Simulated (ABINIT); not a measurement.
# Effective mass calculation, with input and output: CuI (part 1 of 3)

- system: CuI (P6₃mc, 4 atoms in the cell)
- method: Kohn-Sham DFT of a periodic cell, LDA, spin-orbit coupling, JTH PAW LDA v2.0, no spin polarisation (ABINIT 10.8.3)

The structure derives from an entry of the Crystallography Open Database.

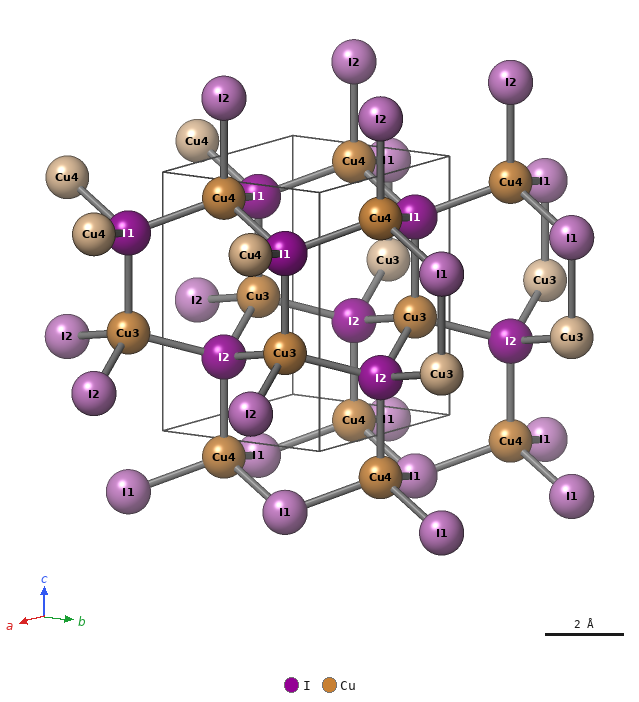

**Figure 1.** The input geometry (ball-and-stick view of the cell of the calculation, repeated 2 × 2 × 1, seen at an oblique angle; neighbours outside the cell are drawn fainter; atoms are numbered from 1 in the order of the input). Near neighbours in the crystal (not all of them lie inside the picture): I has 4 Cu at 2.62 to 2.73 Å; Cu has 4 I at 2.62 to 2.73 Å.

Summary:

| quantity | value |
| --- | --- |
| outcome | converged |
| space group (tolerance 0.01 Å) | P6₃mc (186) |
| electrons treated | 52 |
| free energy | −11423.0455 eV |
| Fermi energy of the self-consistent step | −1.532 eV |
| pressure | −4.79 GPa |
| largest force (length of the vector) | 0.131 eV/Å |
| hardware | 1 thread of Arm Neoverse V1, 24 GiB of memory available, shared host |
| wall time | 7.6 min |
| peak memory | 0.82 GiB |

Remarks:

Points of doubt noted for this run: cutoff too low for stress.

Input file:
```
# Datasets
ndtset 3

# Pseudopotentials
pp_dirpath "./"
pseudos "I.LDA_PW-JTH.xml, Cu.LDA_PW-JTH.xml"

# Structure
acell 4.31 4.31 7.09 Angstrom
rprim
     1.0000000000     0.0000000000     0.0000000000
    -0.5000000000     0.8660254038     0.0000000000
     0.0000000000     0.0000000000     1.0000000000
ntypat 2
znucl 53 29
natom 4
typat 1 1 2 2
xred
            2/3            1/3   0.8850000000
            1/3            2/3   0.3850000000
            2/3            1/3            1/2
            1/3            2/3            0.0

# Plane-wave basis
ecut 22.0
pawecutdg 44.0

# Exchange and correlation
ixc 7

# Bands and occupations
occopt 1

# Spin
nspinor 2
nspden 1
pawspnorb 1

# SCF cycle
nstep 80
diemac 6.0

# Output
iomode 3
prteig 0
prtebands 0

# Dataset 1: ground state
kptopt1 4
ngkpt1 5 5 3
nshiftk1 1
shiftk1 0.0 0.0 0.0
nband1 52
tolvrs1 1.0e-11
prtden1 1
prtwf1 0

# Datasets 2 and 3: the band edges
kptopt2 0
nkpt2 1
kpt2
  0.0 0.0 0.0
istwfk2 1*1
nband2 58
getden2 1
kptopt3 0
nkpt3 1
kpt3
  0.0 0.0 0.0
istwfk3 1*1
nband3 58
getden3 1

# Dataset 2: bands at fixed density
iscf2 -2
nbdbuf2 2
tolwfr2 1.0e-20
nstep2 200

# Dataset 3: effective masses
iscf3 -3
getwfk3 2
rfelfd3 2
rfdir3 1 1 1
nqpt3 1
qpt3 0.0 0.0 0.0
tolwfr3 1.0e-20
nbdbuf3 2
nstep3 200
efmas3 1
efmas_bands3 51 54
efmas_calc_dirs3 1
efmas_n_dirs3 5
efmas_dirs3
  1 0 0
  0 1 0
  0 0 1
  1 1 0
  1 1 1
efmas_ntheta3 60
prtwf3 0
prtden3 0
prtpot3 0
```

Launch command:
```bash
abinit run.abi > log 2>&1
```

Log:
```
.Version 10.8.3 of ABINIT
 DATASET    1 : space group P6_3 (#173); Bravais hP (primitive hexag.)
================================================================================
 Values of the parameters that define the memory need for DATASET  1.
     intxc =       0    ionmov =       0      iscf =      17    lmnmax =      18
     lnmax =       6     mgfft =      60  mpssoang =       3    mqgrid =    4001
     natom =       4  nloc_mem =       2    nspden =       1   nspinor =       2
    nsppol =       1      nsym =       6    n1xccc =       1    ntypat =       2
    occopt =       1   xclevel =       1
       mpw =        3820          nfft =       77760          nkpt =          15
 PAW method is used; the additional fine FFT grid is defined by:
   mgfftf=        90    nfftf =    225000
================================================================================
================================================================================

 DATASET    2 : space group P6_3 (#173); Bravais hP (primitive hexag.)
================================================================================
 Values of the parameters that define the memory need for DATASET  2.
     intxc =       0    ionmov =       0      iscf =      -2    lmnmax =      18
     lnmax =       6     mgfft =      60  mpssoang =       3    mqgrid =    4001
     natom =       4  nloc_mem =       2    nspden =       1   nspinor =       2
    nsppol =       1      nsym =       6    n1xccc =       1    ntypat =       2
    occopt =       1   xclevel =       1
       mpw =        3803          nfft =       77760          nkpt =           1
 PAW method is used; the additional fine FFT grid is defined by:
   mgfftf=        90    nfftf =    225000
================================================================================
================================================================================

 DATASET    3 : space group P6_3 (#173); Bravais hP (primitive hexag.)
================================================================================
 Values of the parameters that define the memory need for DATASET  3 (RF).
     intxc =       0      iscf =      -3    lmnmax =      18     lnmax =       6
     mgfft =      60  mpssoang =       3    mqgrid =    3001     natom =       4
  nloc_mem =       2    nspden =       1   nspinor =       2    nsppol =       1
      nsym =       6    n1xccc =       1    ntypat =       2    occopt =       1
   xclevel =       1
      nfft =       77760          nkpt =           1
================================================================================
================================================================================

--------------------------------------------------------------------------------
------------- Echo of variables that govern the present computation ------------
--------------------------------------------------------------------------------
 -outvars: echo values of preprocessed input variables --------
            acell      8.1447196027E+00  8.1447196027E+00  1.3398158233E+01 Bohr
              amu      1.26904470E+02  6.35460000E+01
           diemac      6.00000000E+00
             ecut      2.20000000E+01 Hartree
           getden1          0
           getden2          1
           getden3          1
           getwfk1          0
           getwfk2          0
           getwfk3          2
             iscf1         17
             iscf2         -2
             iscf3         -3
              ixc           7
           jdtset        1    2    3
           kptopt1          4
           kptopt2          0
           kptopt3          0
         kptrlatt        5    0    0      0    5    0      0    0    3
          kptrlen1     4.01944747E+01
          kptrlen2     3.00000000E+01
          kptrlen3     3.00000000E+01
            natom           4
            nband1         52
            nband2         58
            nband3         58
           nbdbuf1          0
           nbdbuf2          2
           nbdbuf3          2
           ndtset           3
            ngfft          36      36      60
          ngfftdg          50      50      90
             nkpt1         15
             nkpt2          1
             nkpt3          1
             nqpt1          0
             nqpt2          0
             nqpt3          1
          nspinor           2
            nstep1         80
            nstep2        200
            nstep3        200
             nsym           6
           ntypat           2
        optdriver1          0
        optdriver2          0
        optdriver3          1
        pawcpxocc           2
        pawecutdg      4.40000000E+01 Hartree
        pawspnorb           1
           prtden1          1
           prtden2          1
           prtden3          0
        prtebands           0
           prteig           0
            prtwf1          0
            prtwf2          1
            prtwf3          0
           rfelfd1          0
           rfelfd2          0
           rfelfd3          2
            rprim      1.0000000000E+00  0.0000000000E+00  0.0000000000E+00
                      -5.0000000000E-01  8.6602540380E-01  0.0000000000E+00
                       0.0000000000E+00  0.0000000000E+00  1.0000000000E+00
           shiftk1     0.00000000E+00  0.00000000E+00  0.00000000E+00
           shiftk2     5.00000000E-01  5.00000000E-01  5.00000000E-01
           shiftk3     5.00000000E-01  5.00000000E-01  5.00000000E-01
          spgroup         173
           tolvrs1     1.00000000E-11
           tolvrs2     0.00000000E+00
           tolvrs3     0.00000000E+00
           tolwfr1     0.00000000E+00
           tolwfr2     1.00000000E-20
           tolwfr3     1.00000000E-20
            typat      1  1  2  2
           useylm           1
           xangst      2.1550000000E+00  1.2441898301E+00  6.2746500000E+00
                      -1.4170575019E-18  2.4883796603E+00  2.7296500000E+00
                       2.1550000000E+00  1.2441898301E+00  3.5450000000E+00
                      -1.4170575019E-18  2.4883796603E+00  0.0000000000E+00
            xcart      4.0723598013E+00  2.3511780276E+00  1.1857370036E+01
                      -2.6778505832E-18  4.7023560552E+00  5.1582909196E+00
                       4.0723598013E+00  2.3511780276E+00  6.6990791163E+00
                      -2.6778505832E-18  4.7023560552E+00  0.0000000000E+00
             xred      6.6666666667E-01  3.3333333333E-01  8.8500000000E-01
                       3.3333333333E-01  6.6666666667E-01  3.8500000000E-01
                       6.6666666667E-01  3.3333333333E-01  5.0000000000E-01
                       3.3333333333E-01  6.6666666667E-01  0.0000000000E+00
            znucl       53.00000   29.00000

================================================================================

 chkinp: Checking input parameters for consistency, jdtset=   1.

 chkinp: Checking input parameters for consistency, jdtset=   2.

 chkinp: Checking input parameters for consistency, jdtset=   3.

================================================================================
== DATASET  1 ==================================================================

--- !DatasetInfo
iteration_state: {dtset: 1, }
dimensions: {natom: 4, nkpt: 15, mband: 52, nsppol: 1, nspinor: 2, nspden: 1, mpw: 3820, }
cutoff_energies: {ecut:  22.0, pawecutdg:  44.0, }
electrons: {nelect:   5.20000000E+01, charge:   0.00000000E+00, occopt:   1.00000000E+00, tsmear:   1.00000000E-02, }
meta: {optdriver: 0, ionmov: 0, optcell: 0, iscf: 17, paral_kgb: 0, }
...

 Exchange-correlation functional for the present dataset will be:
  LDA: Perdew-Wang 92 LSD fit to Ceperley-Alder data - ixc=7
  J.P.Perdew and Y.Wang, PRB 45, 13244 (1992)

 Real(R)+Recip(G) space primitive vectors, cartesian coordinates (Bohr,Bohr^-1):
 R(1)=  8.1447196  0.0000000  0.0000000  G(1)=  0.1227789  0.0708865  0.0000000
 R(2)= -4.0723598  7.0535341  0.0000000  G(2)=  0.0000000  0.1417729  0.0000000
 R(3)=  0.0000000  0.0000000 13.3981582  G(3)=  0.0000000  0.0000000  0.0746371
 Unit cell volume ucvol=  7.6971156E+02 bohr^3
 Angles (23,13,12)=  9.00000000E+01  9.00000000E+01  1.20000000E+02 degrees

 Coarse grid specifications (used for wave-functions):

 getcut: wavevector=  0.0000  0.0000  0.0000  ngfft=  36  36  60
         ecut(hartree)=     22.000   => boxcut(ratio)=   2.09339

 Fine grid specifications (used for densities):

 getcut: wavevector=  0.0000  0.0000  0.0000  ngfft=  50  50  90
         ecut(hartree)=     44.000   => boxcut(ratio)=   2.05645

--- Pseudopotential description ------------------------------------------------
- pspini: atom type   1  psp file is ./I.LDA_PW-JTH.xml
 Pseudopotential format is: paw10
 basis_size (lnmax)=  4 (lmn_size=  8), orbitals=   0   0   1   1
 Spheres core radius: rc_sph= 2.30022271
 Shapefunction is SIN type: shapef(r)=[sin(pi*r/rshp)/(pi*r/rshp)]**2
 Radius for shape functions =  2.10879093
 Compensation charge density is not taken into account in XC energy/potential

- pspini: atom type   2  psp file is ./Cu.LDA_PW-JTH.xml
 Pseudopotential format is: paw10
 basis_size (lnmax)=  6 (lmn_size= 18), orbitals=   0   0   1   1   2   2
 Spheres core radius: rc_sph= 2.00090475
 Shapefunction is SIN type: shapef(r)=[sin(pi*r/rshp)/(pi*r/rshp)]**2
 Radius for shape functions =  1.80603571
 Compensation charge density is not taken into account in XC energy/potential

   1.23057914E+04                                ecore*ucvol(ha*bohr**3)
--------------------------------------------------------------------------------

================================================================================

--- !BeginCycle
iteration_state: {dtset: 1, }
solver: {iscf: 17, nstep: 80, nline: 4, wfoptalg: 10, }
tolerances: {tolvrs: 1.00E-11, }
...

     iter   Etot(hartree)      deltaE(h)  residm     nres2
 ETOT  1  -416.76604808133    -4.168E+02 3.474E+00 3.772E+01
 ETOT  2  -420.09857021506    -3.333E+00 5.709E-02 9.274E+01
 ETOT  3  -419.78934428368     3.092E-01 5.457E-02 3.542E+00
 ETOT  4  -419.79343546738    -4.091E-03 4.775E-03 1.499E+00
 ETOT  5  -419.79030796617     3.128E-03 4.805E-04 4.363E-01
 ETOT  6  -419.78908899614     1.219E-03 3.019E-04 3.184E-02
 ETOT  7  -419.78918207222    -9.308E-05 1.025E-04 5.717E-03
 ETOT  8  -419.78917710606     4.966E-06 4.822E-05 9.517E-04
 ETOT  9  -419.78917840176    -1.296E-06 1.728E-05 6.463E-04
 ETOT 10  -419.78917790127     5.005E-07 3.566E-06 3.120E-06
 ETOT 11  -419.78917808137    -1.801E-07 2.313E-06 2.332E-06
 ETOT 12  -419.78917810022    -1.885E-08 5.893E-07 2.589E-07
 ETOT 13  -419.78917810873    -8.506E-09 3.373E-07 6.140E-09
 ETOT 14  -419.78917811215    -3.422E-09 7.203E-08 7.424E-09
 ETOT 15  -419.78917811335    -1.201E-09 4.566E-08 4.918E-10
 ETOT 16  -419.78917811380    -4.482E-10 9.680E-09 4.203E-11
 ETOT 17  -419.78917811395    -1.554E-10 6.537E-09 4.372E-12

 At SCF step   17       nres2   =  4.37E-12 < tolvrs=  1.00E-11 =>converged.

 Cartesian components of stress tensor (hartree/bohr^3)
  sigma(1 1)=  1.54713240E-04  sigma(3 2)=  0.00000000E+00
  sigma(2 2)=  1.54713239E-04  sigma(3 1)=  0.00000000E+00
  sigma(3 3)=  1.78493984E-04  sigma(2 1)=  0.00000000E+00
```
